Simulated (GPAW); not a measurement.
# The band structure of CsH

CsH, cubic, space group Fm3̄m (No. 225); a = 6.376 Å. The bands below were calculated in GPAW with the LDA functional (a plane-wave cutoff of 600 eV). Dots are the computed points. Zero is the top of the valence band.

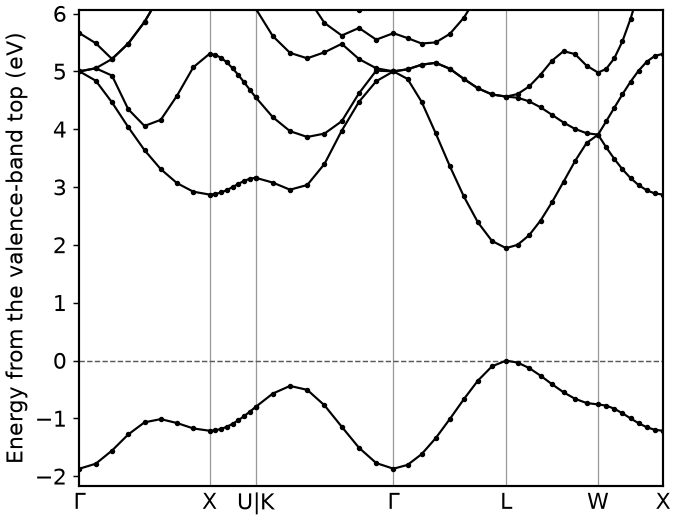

## Exercises

1. Where on the path is the highest filled state?
2. Where does the lowest empty state lie?
3. Is the gap on this path direct, and how large is it?

## Answers

1. At L.
2. At L.
3. Direct, 1.95 eV.

Gaps from LDA tend to fall short of measured ones, often by a third or more. Spin–orbit coupling isn't included.

Wall times in the study that this comes from, which may hold more runs than are used here (GPAW, LDA, CsH, 2 atoms, cutoff 600 eV), all on 4 MPI ranks of Arm Neoverse V2, shared host:

| run | k-mesh | wall time |
| --- | --- | --- |
| SCF | 6×6×6 | 4.4 s |
| bands | – | 7.2 s |

Each time is that of one step. Some steps read the files of earlier runs, which need not all be listed here.
